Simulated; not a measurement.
## Single-point calculation, with input and output: BeAu

System: BeAu (P2₁3, 8 atoms in the cell).
Method: DFT PBE, scalar-relativistic, plane waves, PAW, no spin polarisation.

The structure derives from an entry of the Crystallography Open Database. It belongs to a series of runs on one base structure; here: structure reported for this formula (P2_13, No. 198). Figures and captions count atoms from 1; the log counts them from 0 in places.

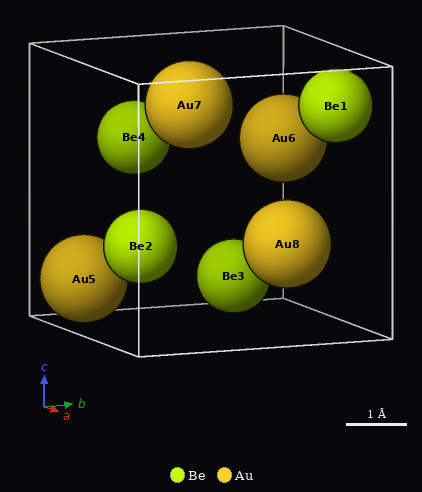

The structure as given in the input (spheres-only view of the cell of the calculation, seen slightly off an axis; atoms are numbered from 1 in the order of the input).

### The input
```yaml
crystal:
  lattice:
    - [4.668, 0.0, 0.0]
    - [0.0, 4.668, 0.0]
    - [0.0, 0.0, 4.668]
  atoms:
    - { symbol: Be, position: [0.844, 0.844, 0.844] }
    - { symbol: Be, position: [0.656, 0.156, 0.344] }
    - { symbol: Be, position: [0.344, 0.656, 0.156] }
    - { symbol: Be, position: [0.156, 0.344, 0.656] }
    - { symbol: Au, position: [0.15, 0.15, 0.15] }
    - { symbol: Au, position: [0.35, 0.85, 0.65] }
    - { symbol: Au, position: [0.65, 0.35, 0.85] }
    - { symbol: Au, position: [0.85, 0.65, 0.35] }
basis:
  ecutwfc: 420
kpoints:
  mp_grid: { grid: [4, 4, 4] }
hamiltonian:
  xc: pbe
scf:
  occupations: { method: gaussian, width: 0.1 }
  lower_state_search: "off"
output:
  forces: true
  stress: true
  eigenvalues: true
```

Hardware: 1 thread of Intel Xeon (Granite Rapids), 192 GiB of memory available, shared host.

Run as:
```bash
dft run input.yaml --threads 1 --pin off --max-ram 2560MiB --backend cpu --events-out ev --progress --plain --runs-dir out
```

### Output
```
Engine: dft, x86_64-unknown-linux-gnu
Pseudopotentials: kind: paw
Pseudopotential: Be, paw, valence charge 2, recommended cutoff 420 eV (normal), Be.paw
Pseudopotential: Au, paw, valence charge 19, recommended cutoff 420 eV (normal), Au.paw
Functional definition: PBE
  parameter kappa = 0.804
  parameter beta = 0.06672455060314922
  exchange = pbe_x(kappa = kappa, mu = beta*pi^2/3)
  correlation = pbe_c(beta = beta)
Crystal: 8 atoms, lattice volume = 101.717 Å³
Basis set: ecut = 420 eV, 1935 PW (Γ), exchange–correlation on 64×64×64 points (8 copies of the dense FFT grid, shifted against one another)
Bands: 51, of which v1, the nominal top of the filled ones, is band 42 counted from 1 (41 counted from 0)
Symmetry: 12 space group operations
Space group: P213 (ITA 198), of the structure as read, at distance tolerance 4.7e-5 Å
k-points: 11 of 64 (time reversal used)
Non-local potential: Be, projectors of the file, l = 0: 2, l = 1: 2, l = 2: 1
Non-local potential: Au, projectors of the file, l = 0: 3, l = 1: 2, l = 2: 2, l = 3: 1
PAW form: soft (Blöchl's): semilocal exchange-correlation on the pseudo side does not see the compensation charge
PAW one-centre angular grid: Be, 110 points (default); XC on 64 Gauss nodes
PAW one-centre angular grid: Au, 590 points (default); XC on 64 Gauss nodes
Initial density: superposition of atomic densities (neutral atoms: chi_scale 0, normalization atom), corrected by the library's trained network
Initial wavefunctions: pseudopotential atomic-orbital guess
Functional: x = pbe(κ = 0.804, μ = 0.2195149727645171), c = pbe(β = 0.06672455060314922)
SCF iter   1: F=—  HF=-52969.502358 eV  |F-HF|=—  |Δ(HF+E_count)|=         —  Δρ=3.03e-3  dr2=2.27e-3  ethr=1.77e-3  ⟨swp⟩=7.1  Hψ=2292  notcnv=0  defer=10
preconditioner: auto → Resta (q_TF=auto, 2.643 Å⁻¹)  ε∞=8.7  [insulator: Δε(μ)=0.388 eV  Ē_g=9.577 eV  σ=0.100 eV  W_gap=0.56  n_scr=26 (ndim 8)  ℏωp=26.5 eV  f_vac=0.000  D(μ)=3.97/eV (n_scr^D=26)  ε∞_Penn≈8.7]
SCF iter   2: F=—  HF=-52969.501881 eV  |F-HF|=—  |Δ(HF+E_count)|=   4.77e-4  Δρ=1.73e-3  dr2=8.10e-4  ethr=2.70e-6  ⟨swp⟩=2.0  Hψ=924  notcnv=0  defer=10
SCF iter   3: F=—  HF=-52969.502325 eV  |F-HF|=—  |Δ(HF+E_count)|=   4.44e-4  Δρ=2.69e-4  dr2=8.92e-5  ethr=9.64e-7  ⟨swp⟩=2.0  Hψ=806  notcnv=0  defer=10
SCF iter   4: F=—  HF=-52969.502467 eV  |F-HF|=—  |Δ(HF+E_count)|=   1.43e-4  Δρ=6.23e-5  dr2=3.47e-6  ethr=1.06e-7  ⟨swp⟩=2.0  Hψ=787  notcnv=0  defer=10
SCF iter   5: F=—  HF=-52969.502467 eV  |F-HF|=—  |Δ(HF+E_count)|=   3.42e-7  Δρ=1.91e-5  dr2=2.73e-7  ethr=4.13e-9  ⟨swp⟩=2.2  Hψ=836  notcnv=0  defer=10
SCF iter   6: F=-52969.502467 eV  HF=-52969.502467 eV  |F-HF|=2.31e-8  |Δ(HF+E_count)|=   2.25e-8  Δρ=5.76e-6  dr2=3.41e-8  ethr=1.19e-10  ⟨swp⟩=8.5  Hψ=2313  notcnv=0
SCF 1 converged in 6 iterations: F = -52969.502467 eV  dr2 = 3.41e-8
  greatest PAW one-centre occupation: 1.000 electrons in one spin orbital (limit 2), on the Au atom at site 5 (counted from 0), in its partial waves of l = 0
```

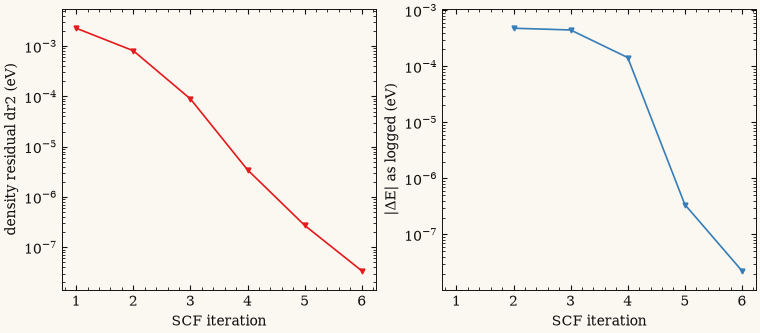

Convergence of the self-consistent field: density residual dr2 and size of the energy change against the SCF iteration. The residual falls at every step.

```
SCF converged after 6 iterations
Free energy (F): -52969.502467 eV
Harris-Foulkes:  -52969.502467 eV  (|F-HF|=2.31e-8)
Internal energy: -52969.482546 eV  (E = F + TS)
E sigma→0 (E₀):  -52969.492507 eV
Entropy (-TS):   -0.019921 eV (-2.490 meV/atom)
Fermi energy:    16.780631 eV
--- Per-component energies (eV) ---
  E_band       = -1099.534993
  E_kinetic    = 2493.736318
  E_local      = -8920.719412  (includes V_loc(G=0)·N_el)
  E_nonlocal   = 301.133769
  E_hartree    = 3828.145633
  E_xc         = -994.413215
  E_vxc        = -1189.112518  (∫ρ·V_xc dr)
  E_paw        = -39057.337182  (= ΣΔE_a)
  E_vpaw       = -1440.888796  (= ΣTr[D̂ρ^β])
  E_aug_tail   = 0.005639  (compensation charges beyond the density's cutoff)
  E_ewald      = -10620.034097
  E_smearing   = -0.019921  (= −TS)
  E_closure    = 0.000000  (closes the sum)
  Σ components = -52969.502467   (vs F -52969.502467, Δ=0.00e0)
--- Forces (eV/Å), atoms counted from 1 ---
  atom   1  Be     0.06679105     0.06679105     0.06679105
  atom   2  Be    -0.06679105    -0.06679105     0.06679105
  atom   3  Be     0.06679105    -0.06679105    -0.06679105
  atom   4  Be    -0.06679105     0.06679105    -0.06679105
  atom   5  Au     0.09098114     0.09098114     0.09098114
  atom   6  Au    -0.09098114    -0.09098114     0.09098114
  atom   7  Au     0.09098114    -0.09098114    -0.09098114
  atom   8  Au    -0.09098114     0.09098114    -0.09098114
  max |Σ_I F_I| component: 9.71e-17 eV/Å
--- Stress (GPa, compression-positive) ---
        4.916337      -0.000000      -0.000000
       -0.000000       4.916337      -0.000000
        0.000000       0.000000       4.916337
  P = ⅓ Tr σ = 4.9163 GPa (49.163 kbar)
--- Band table (eV; the first three rows and the last of 11) ---
  k-point 0: bands = ["-89.7413", "-89.7330", "-89.7330", "-89.7330", "-41.2033", "-41.2033", "-41.2033", "-41.1856", "-41.1856", "-41.1856", "-41.1291", "-41.1291", "-41.1247", "-41.0960", "-41.0960", "-41.0960", "6.0444", "9.5196", "9.5196", "9.5196", "10.2160", "10.2160", "10.2160", "10.5809", "10.5809", "10.5809", "10.7097", "11.3647", "11.3647", "11.6331", "11.6331", "11.6331", "12.4663", "12.4663", "12.4663", "13.2309", "13.2309", "14.5490", "14.5490", "14.5490", "16.5176", "16.5176", "16.5176", "21.2622", "21.2622", "21.5481", "21.5481", "21.5481", "22.2879", "22.2879", "22.2879"]
  k-point 1: bands = ["-89.7404", "-89.7352", "-89.7327", "-89.7320", "-41.2124", "-41.2079", "-41.2065", "-41.1947", "-41.1812", "-41.1574", "-41.1334", "-41.1254", "-41.1201", "-41.1015", "-41.0999", "-41.0976", "6.5069", "9.1657", "9.4674", "9.4931", "9.9339", "10.1116", "10.4876", "10.4933", "10.7275", "10.7879", "10.8070", "11.0424", "11.0651", "11.3700", "11.6424", "12.1069", "12.1981", "12.6830", "12.9148", "13.0208", "13.0791", "13.4772", "14.6829", "15.1858", "16.1998", "16.2673", "18.4389", "19.6432", "19.9471", "20.1637", "20.8029", "21.8775", "22.5147", "22.6221", "22.7501"]
  k-point 2: bands = ["-89.7380", "-89.7380", "-89.7321", "-89.7321", "-41.2127", "-41.2127", "-41.2080", "-41.2080", "-41.1551", "-41.1551", "-41.1311", "-41.1311", "-41.1061", "-41.1061", "-41.1060", "-41.1060", "7.7835", "7.7835", "9.3978", "9.3978", "10.0034", "10.0034", "10.4689", "10.4689", "10.6412", "10.6412", "10.8017", "10.8017", "11.6119", "11.6119", "12.0018", "12.0018", "12.2511", "12.2511", "12.8086", "12.8086", "13.4163", "13.4163", "15.0267", "15.0267", "16.3946", "16.3946", "17.9185", "17.9185", "19.7603", "19.7603", "22.1529", "22.1529", "23.0193", "23.0193", "23.6374"]
  k-point 10: bands = ["-89.7351", "-89.7351", "-89.7351", "-89.7351", "-41.2121", "-41.2121", "-41.2121", "-41.2121", "-41.1458", "-41.1458", "-41.1458", "-41.1458", "-41.1016", "-41.1016", "-41.1016", "-41.1016", "9.1859", "9.1859", "9.1859", "9.1859", "10.4885", "10.4885", "10.4885", "10.4885", "10.5475", "10.5475", "10.5475", "10.5475", "11.4798", "11.4798", "11.4798", "11.4798", "12.6361", "12.6361", "12.6361", "12.6361", "13.4263", "13.4263", "13.4263", "13.4263", "15.2029", "15.2029", "15.2029", "15.2029", "23.6761", "23.6761", "23.6761", "23.6761", "23.8130", "23.8130", "23.8130"]
```

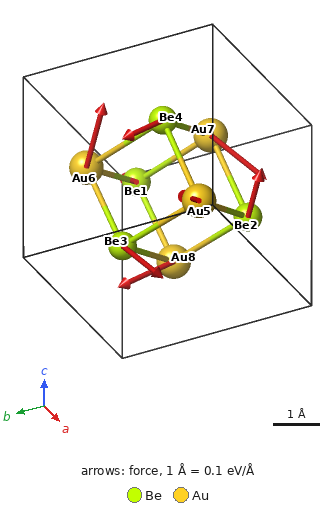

Forces on the atoms as red arrows (ball-and-stick view of the cell of the calculation, seen at an oblique angle; atoms are numbered from 1 in the order of the input). The largest act on all 4 Au atoms (0.16 eV/Å); all 4 Be atoms (0.12 eV/Å). The geometry is not a stationary point of this energy.

### Results in brief

- outcome: converged
- space group (tolerance 0.01 Å): P2₁3 (198)
- electrons treated: 84
- free energy: −52969.5025 eV
- Fermi energy: 16.781 eV
- gap on the k-point mesh: none (metallic)
- pressure: 4.92 GPa
- largest force (length of the vector): 0.158 eV/Å
- wall time: 2.1 s
- peak memory: 0.36 GiB

### Remarks

Spin–orbit coupling is left out, which matters for Au.
